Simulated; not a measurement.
## Run report: CH12AlClSi4, single-point calculation

CH12AlClSi4, computed with RKS PBE-QIDH (frozen core)/def2-TZVPP.

The geometry comes from this level: PBE0-D4/def2-TZVP.

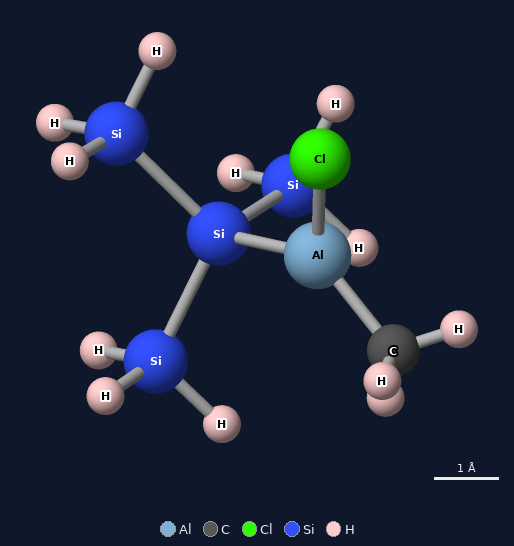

*The structure as given in the input (ball-and-stick view, seen at a tilt). Sticks mark near contacts.*

The input:
```yaml
crystal:
  periodic: [false, false, false]
  atoms:
    - {symbol: Al, position_ang: [-1.521787, 0.537690, -0.024481]}
    - {symbol: C, position_ang: [-1.949205, 1.904902, -1.333887]}
    - {symbol: Cl, position_ang: [-2.719488, 0.422886, 1.709979]}
    - {symbol: Si, position_ang: [0.264637, -1.100349, -0.168158]}
    - {symbol: Si, position_ang: [-0.402880, -2.810644, -1.615059]}
    - {symbol: Si, position_ang: [2.178118, -0.130724, -1.092037]}
    - {symbol: Si, position_ang: [0.731744, -2.017421, 1.927367]}
    - {symbol: H, position_ang: [-2.960427, 1.755839, -1.725769]}
    - {symbol: H, position_ang: [-1.931119, 2.897045, -0.871995]}
    - {symbol: H, position_ang: [-1.253102, 1.904894, -2.175993]}
    - {symbol: H, position_ang: [0.672923, -3.827803, -1.764418]}
    - {symbol: H, position_ang: [-0.714322, -2.252888, -2.960145]}
    - {symbol: H, position_ang: [-1.623837, -3.483682, -1.094234]}
    - {symbol: H, position_ang: [1.857248, 0.450519, -2.424876]}
    - {symbol: H, position_ang: [3.260617, -1.137043, -1.263875]}
    - {symbol: H, position_ang: [2.685352, 0.962740, -0.218233]}
    - {symbol: H, position_ang: [1.117099, -0.944096, 2.882558]}
    - {symbol: H, position_ang: [1.854173, -2.990642, 1.832333]}
    - {symbol: H, position_ang: [-0.468423, -2.721519, 2.450535]}
basis:
  gaussian: {orbitals: def2-TZVPP}
hamiltonian: {xc: {name: PBE-QIDH}}
```

Launched with:
```bash
dft run in.yaml --threads 4 --pin off --events-out ev --progress --plain --max-ram 66560MiB --backend cuda --devices 0, --max-vram 37GiB
```

Output:
```
Functional definition: PBE-QIDH
  name "PBE-QIDH"
  cite "Brémond, Sancho-García, Pérez-Jiménez & Adamo, J. Chem. Phys. 141, 031101 (2014) doi:10.1063/1.4890314"
  cite "Perdew, Burke & Ernzerhof, Phys. Rev. Lett. 77, 3865 (1996) doi:10.1103/PhysRevLett.77.3865"
  parameter a = 3^(-1/3)
  parameter c = 1/3
  exchange = (1 - a)*pbe_x + a*exact_x
  correlation = (1 - c)*pbe_c + c*(mp2_os + mp2_ss)
2566 factors; integrals over basis functions are off by at most 1.0e-3 eV
mean field evaluation 1: about -51817.2261 eV, gradient 3.7e1 eV
mean field evaluation 2: about -51817.5032 eV, gradient 3.7e1 eV
mean field evaluation 4: about -51821.2667 eV, gradient 2.9e0 eV
mean field evaluation 8: about -51821.3063 eV, gradient 1.8e-1 eV
mean field evaluation 16: about -51821.3064 eV, gradient 1.2e-4 eV
mean field -51821.30642809 eV, -1904.3978854893 hartree, gradient 7.8e-6 eV, S^2 0.000000; 0 other end points of the search recorded, 0 dependent functions left out
31 core orbitals not correlated: weight in the atoms' cores, before any rotation towards them, 1.000 or more for the frozen orbitals, at most 0.000 for the correlated occupied ones
reference -51821.30644920 eV, -1904.3978862651 hartree; 21, 21 occupied and 399, 399 virtual orbitals, 2566 factors
second order -29.52445007 eV of doubles, -0.00000000 eV of singles
Total energy: -51831.14793256 eV, -1904.7595541077 hartree
```

Key numbers:

- outcome: converged
- total energy: −51831.1479 eV
- mean-field energy: −51821.3064 eV
- SCF solution under orbital rotations: stable
- hardware: 4 CPU threads and a GPU, shared host
- wall time: 12 s (CPU time 9.1 s)
- peak memory: 2 GiB

Hardware used: one NVIDIA H100 GPU, with 4 threads of AMD EPYC 7R13. The machine and GPU were shared with other jobs. The program was a development build.
